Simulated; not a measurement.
# BH2+ (singlet): correlated methods under varied settings

What do other methods and options give for BH2+ (singlet) at this geometry, and how long do they take?

Method: the settings change from run to run; program: unnamed code, Gaussian basis.

24 further runs of the same task are left out: 5 for a known fault of the program, 8 that didn't finish, 11 set aside as unsound or not needed.

**1. What is computed**

The geometry is a PBE0/def2-TZVP stationary point (not a proven minimum) of the parent state, kept for this charge and spin.

3 atoms, charge 1, spin multiplicity 1.

Atoms are counted from 1 here; the program's logs count them from 0.

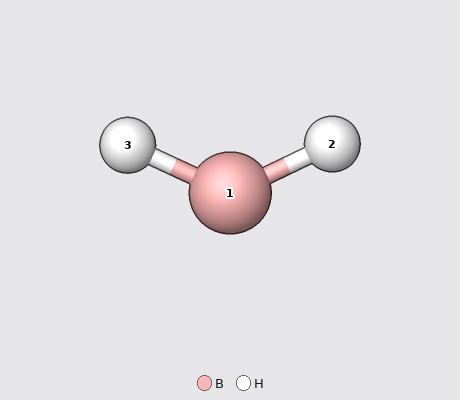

The structure; boron pink, hydrogen white; atoms are numbered from 1 in the order of the file.

**2. CISD/6-31G**

in.yaml reads:

```yaml
crystal:
  periodic: [false, false, false]
  atoms:
    - {symbol: B, position_ang: [0.000000, -0.080006, 0.000000]}
    - {symbol: H, position_ang: [0.000000, 0.429067, -1.077008]}
    - {symbol: H, position_ang: [0.000000, 0.429067, 1.077008]}
basis:
  gaussian: {orbitals: 6-31G}
total_charge: 1
correlation: {active_space: {ras: {orbitals: [3, 0, 10], electrons: 6, max_holes: 2, max_particles: 2}, fixed_orbitals: true}}
output: {forces: true}
```

Started as:

```bash
> dft run in.yaml --threads 1 --pin off --events-out ev --progress --plain --max-ram 2393MiB
```

Log:

```text
Functional definition: HF
  name "HF"
  cite "Fock, Z. Phys. 61, 126 (1930) doi:10.1007/BF01340294"
  parent pbe
  exchange = exact_x
  correlation = 0
190 factors; integrals over basis functions are off by at most 2.7e-4 eV
mean field evaluation 1: about -691.5638 eV, gradient 8.1e0 eV
mean field evaluation 2: about -691.5583 eV, gradient 8.1e0 eV
mean field evaluation 4: about -691.8709 eV, gradient 3.5e-1 eV
mean field evaluation 8: about -691.8717 eV, gradient 2.3e-6 eV
mean field -691.87174924 eV, -25.4258178171 hartree, gradient 1.5e-6 eV, S^2 0.000000; 0 other end points of the search recorded, 0 dependent functions left out
reference -691.87174924 eV, -25.4258178171 hartree; 3, 3 occupied and 10, 10 virtual orbitals, 190 factors
state -693.29754767 eV, -25.4782149428 hartree
the calculation of the forces begins
Total energy: -693.29754767 eV, -25.4782149428 hartree
Atom 0 at     0.000000    -0.080006     0.000000 Å, force    -0.000000     2.988019    -0.000000 eV/Å
Atom 1 at     0.000000     0.429067    -1.077008 Å, force    -0.000000    -1.494009    -0.808411 eV/Å
Atom 2 at     0.000000     0.429067     1.077008 Å, force     0.000000    -1.494009     0.808411 eV/Å
Dipole moment:     0.000000    -0.175085    -0.000000 e Å
```

It took 0.09 s on 1 thread of Arm Neoverse V2, shared host.

From the report: 425 determinants.

**3. CISD/6-31++G****

in.yaml reads:

```yaml
crystal:
  periodic: [false, false, false]
  atoms:
    - {symbol: B, position_ang: [0.000000, -0.080006, 0.000000]}
    - {symbol: H, position_ang: [0.000000, 0.429067, -1.077008]}
    - {symbol: H, position_ang: [0.000000, 0.429067, 1.077008]}
basis:
  gaussian: {orbitals: "6-31++G**"}
total_charge: 1
correlation: {active_space: {ras: {orbitals: [2, 0, 28], electrons: 4, max_holes: 2, max_particles: 2}, fixed_orbitals: true}}
```

The command is unchanged.

Log:

```text
Functional definition: HF
  name "HF"
  cite "Fock, Z. Phys. 61, 126 (1930) doi:10.1007/BF01340294"
  parent pbe
  exchange = exact_x
  correlation = 0
281 factors; integrals over basis functions are off by at most 1.1e-3 eV
mean field evaluation 1: about -691.8861 eV, gradient 8.7e0 eV
mean field evaluation 2: about -691.8845 eV, gradient 8.7e0 eV
mean field evaluation 4: about -692.2169 eV, gradient 3.3e-1 eV
mean field evaluation 8: about -692.2177 eV, gradient 1.1e-4 eV
mean field -692.21773452 eV, -25.4385325418 hartree, gradient 2.0e-6 eV, S^2 0.000000; 0 other end points of the search recorded, 0 dependent functions left out
reference -692.21773452 eV, -25.4385325418 hartree; 3, 3 occupied and 28, 28 virtual orbitals, 281 factors
state -694.28369156 eV, -25.5144550626 hartree
Total energy: -694.28369156 eV, -25.5144550626 hartree
```

Wall time 0.3 s (1 thread of Arm Neoverse V2, shared host).

From the report: 1,251 determinants.

**4. CCSDTQ on RHF/6-31G**

in.yaml reads:

```yaml
crystal:
  periodic: [false, false, false]
  atoms:
    - {symbol: B, position_ang: [0.000000, -0.080006, 0.000000]}
    - {symbol: H, position_ang: [0.000000, 0.429067, -1.077008]}
    - {symbol: H, position_ang: [0.000000, 0.429067, 1.077008]}
basis:
  gaussian: {orbitals: 6-31G, point_charges: [{charge: 0.50, position_ang: [4.570, -0.366, -0.886]}]}
total_charge: 1
magnetization: {spin_polarized: false}
correlation: {method: ccsdtq, electrons: outside_noble_gas}
```

The command is unchanged.

Log, shortened:

```text
Functional definition: HF
  name "HF"
  cite "Fock, Z. Phys. 61, 126 (1930) doi:10.1007/BF01340294"
  parent pbe
[...]
285 factors; integrals over basis functions are off by at most 1.2e-7 eV
[...]
mean field -690.33295636 eV, -25.3692682217 hartree, gradient 1.6e-6 eV, S^2 0.000000; 0 other end points of the search recorded, 0 dependent functions left out
1 core orbitals not correlated: weight in the atoms' cores, before any rotation towards them, 1.000 or more for the frozen orbitals, at most 0.000 for the correlated occupied ones
reference -690.33295636 eV, -25.3692682217 hartree; 2, 2 occupied and 10, 10 virtual orbitals, 285 factors
second order -1.01418828 eV of doubles, -0.00000000 eV of singles
cycle   1  -1.28377730 eV  change   -2.7e-1 eV  update   4.1e-2
[...]
cycle  11  -1.43812303 eV  change    2.8e-7 eV  update   2.4e-7
Total energy: -691.77107939 eV, -25.4221182683 hartree
```

Run time: 0.15 s. Hardware: 1 thread of Arm Neoverse V2, shared host.

From the report: correlation -1.4381 eV; T1 0.012; largest double amplitude 0.07.

**5. HF/pcseg-2**

in.yaml reads:

```yaml
crystal:
  periodic: [false, false, false]
  atoms:
    - {symbol: B, position_ang: [0.000000, -0.080006, 0.000000]}
    - {symbol: H, position_ang: [0.000000, 0.429067, -1.077008]}
    - {symbol: H, position_ang: [0.000000, 0.429067, 1.077008]}
basis:
  gaussian: {orbitals: pcseg-2}
total_charge: 1
magnetization: {spin_polarized: false}
hamiltonian: {xc: hf}
output: {forces: true, orbitals: {seedname: orbitals}}
```

The command is unchanged.

Log:

```text
Functional definition: HF
  name "HF"
  cite "Fock, Z. Phys. 61, 126 (1930) doi:10.1007/BF01340294"
  parent pbe
  exchange = exact_x
  correlation = 0
335 factors; their error is unknown
mean field evaluation 1: about -692.0109 eV, gradient 9.2e0 eV
mean field evaluation 2: about -692.3358 eV, gradient 2.2e0 eV
mean field evaluation 4: about -692.3635 eV, gradient 7.7e-2 eV
mean field evaluation 8: about -692.3453 eV, gradient 6.4e-3 eV
mean field -692.34527929 eV, -25.4432197254 hartree, gradient 1.5e-5 eV, S^2 0.000000; 0 other end points of the search recorded, 0 dependent functions left out
the calculation of the forces begins
reference -692.34527929 eV, -25.4432197254 hartree; 3, 3 occupied and 55, 55 virtual orbitals, 335 factors
Total energy: -692.34527929 eV, -25.4432197254 hartree
Atom 0 at     0.000000    -0.080006     0.000000 Å, force     0.000000     3.718132     0.000000 eV/Å
Atom 1 at     0.000000     0.429067    -1.077008 Å, force    -0.000000    -1.859066    -0.348139 eV/Å
Atom 2 at     0.000000     0.429067     1.077008 Å, force    -0.000000    -1.859066     0.348139 eV/Å
Dipole moment:     0.000000    -0.210522     0.000000 e Å
```

It took 0.12 s on 1 thread of Arm Neoverse V2, shared host.

**6. BCCD(T) on UHF/STO-3G**

in.yaml reads:

```yaml
crystal:
  periodic: [false, false, false]
  atoms:
    - {symbol: B, position_ang: [0.000000, -0.080006, 0.000000]}
    - {symbol: H, position_ang: [0.000000, 0.429067, -1.077008]}
    - {symbol: H, position_ang: [0.000000, 0.429067, 1.077008]}
basis:
  gaussian: {orbitals: STO-3G}
total_charge: 1
magnetization: {spin_polarized: true, initial_magnetization: 0}
correlation: {method: bccd_t, electrons: outside_noble_gas}
scf: {omitted_lower_state_checks: [cluster_reference]}
output: {forces: true}
```

The command is unchanged.

Log, shortened:

```text
Functional definition: HF
  name "HF"
  cite "Fock, Z. Phys. 61, 126 (1930) doi:10.1007/BF01340294"
  parent pbe
[...]
84 factors; integrals over basis functions are off by at most 3.2e-5 eV
[...]
mean field -684.08539482 eV, -25.1396745700 hartree, gradient 9.4e-7 eV, S^2 0.000000; 0 other end points of the search recorded, 0 dependent functions left out
1 core orbitals not correlated: weight in the atoms' cores, before any rotation towards them, 1.000 or more for the frozen orbitals, at most 0.000 for the correlated occupied ones
reference -684.08539482 eV, -25.1396745700 hartree; 2, 2 occupied and 4, 4 virtual orbitals, 84 factors
second order -0.78303803 eV of doubles, -0.00000000 eV of singles
cycle   1  -1.03133709 eV  change   -2.5e-1 eV  update   4.0e-2
[...]
cycle   8  -1.16469352 eV  change    2.9e-7 eV  update   1.5e-6
perturbative correction -0.00808279 eV, -0.0002970369 hartree
[...]
Total energy: -685.25817113 eV, -25.1827733042 hartree
Atom 0 at     0.000000    -0.080006     0.000000 Å, force    -0.000000     2.357248    -0.000000 eV/Å
Atom 1 at     0.000000     0.429067    -1.077008 Å, force     0.000000    -1.178624    -1.540862 eV/Å
Atom 2 at     0.000000     0.429067     1.077008 Å, force     0.000000    -1.178624     1.540863 eV/Å
Dipole moment:    -0.000000    -0.206126     0.000000 e Å
Checks for a lower state left out: cluster_reference
```

It took 0.18 s on 1 thread of Arm Neoverse V2, shared host.

From the report: ⟨S²⟩ of the determinant 0.000 (pure singlet: 0.00); correlation -1.1728 eV; largest double amplitude 0.07.

**7. FCI/aug-cc-pVDZ**

in.yaml reads:

```yaml
crystal:
  periodic: [false, false, false]
  atoms:
    - {symbol: B, position_ang: [0.000000, -0.080006, 0.000000]}
    - {symbol: H, position_ang: [0.000000, 0.429067, -1.077008]}
    - {symbol: H, position_ang: [0.000000, 0.429067, 1.077008]}
basis:
  gaussian: {orbitals: aug-cc-pVDZ}
total_charge: 1
correlation: {method: fci, electrons: outside_noble_gas}
scf: {lower_state_search: off}
output: {forces: true}
```

The command is unchanged.

Log, shortened:

```text
Functional definition: HF
  name "HF"
  cite "Fock, Z. Phys. 61, 126 (1930) doi:10.1007/BF01340294"
  parent pbe
[...]
659 factors; integrals over basis functions are off by at most 1.1e-7 eV
[...]
mean field -692.20274222 eV, -25.4379815846 hartree, gradient 2.3e-6 eV, S^2 0.000000; 0 other end points of the search recorded, 0 dependent functions left out
1 core orbitals not correlated: weight in the atoms' cores, before any rotation towards them, 1.000 or more for the frozen orbitals, at most 0.000 for the correlated occupied ones
reference -692.20274222 eV, -25.4379815846 hartree; 2, 2 occupied and 38, 38 virtual orbitals, 659 factors
state -694.33467641 eV, -25.5163287212 hartree
[...]
Total energy: -694.33467641 eV, -25.5163287212 hartree
Atom 0 at     0.000000    -0.080006     0.000000 Å, force     0.000000     2.895510    -0.000000 eV/Å
Atom 1 at     0.000000     0.429067    -1.077008 Å, force    -0.000000    -1.447755    -0.963689 eV/Å
Atom 2 at     0.000000     0.429067     1.077008 Å, force    -0.000000    -1.447755     0.963689 eV/Å
Dipole moment:     0.000000    -0.184025    -0.000000 e Å
Checks for a lower state left out: starts, cluster_reference, orbital_swaps, neighbouring_geometries, increment
```

It took 1.5 s on 1 thread of Arm Neoverse V2, shared host.

From the report: 157,258 determinants, symmetry A1.

**8. All runs side by side**

| level | correlated | functions | energy (eV) | time |
| --- | --- | --- | --- | --- |
| CISD/6-31G | all | 13 | -693.2975 | 0.09 s |
| CISD/6-31++G** | valence | 31 | -694.2837 | 0.3 s |
| CCSDTQ on RHF/6-31G (beside a point charge) | outside noble gas | 13 | -691.7711 | 0.15 s |
| HF/pcseg-2 |  | 58 | -692.3453 | 0.12 s |
| BCCD(T) on UHF/STO-3G | outside noble gas | 7 | -685.2582 | 0.18 s |
| FCI/aug-cc-pVDZ | outside noble gas | 41 | -694.3347 | 1.5 s |

**9. What came out**

| quantity | value |
| --- | --- |
| runs | 6 |
| quickest | CISD/6-31G, 0.09 s |
| slowest | FCI/aug-cc-pVDZ, 1.5 s |

In words: Total energies in different bases, with other cores or another treatment of relativity can't be set against each other. FCI/aug-cc-pVDZ took 17 times as long as CISD/6-31G; the jobs differ in more than the method.
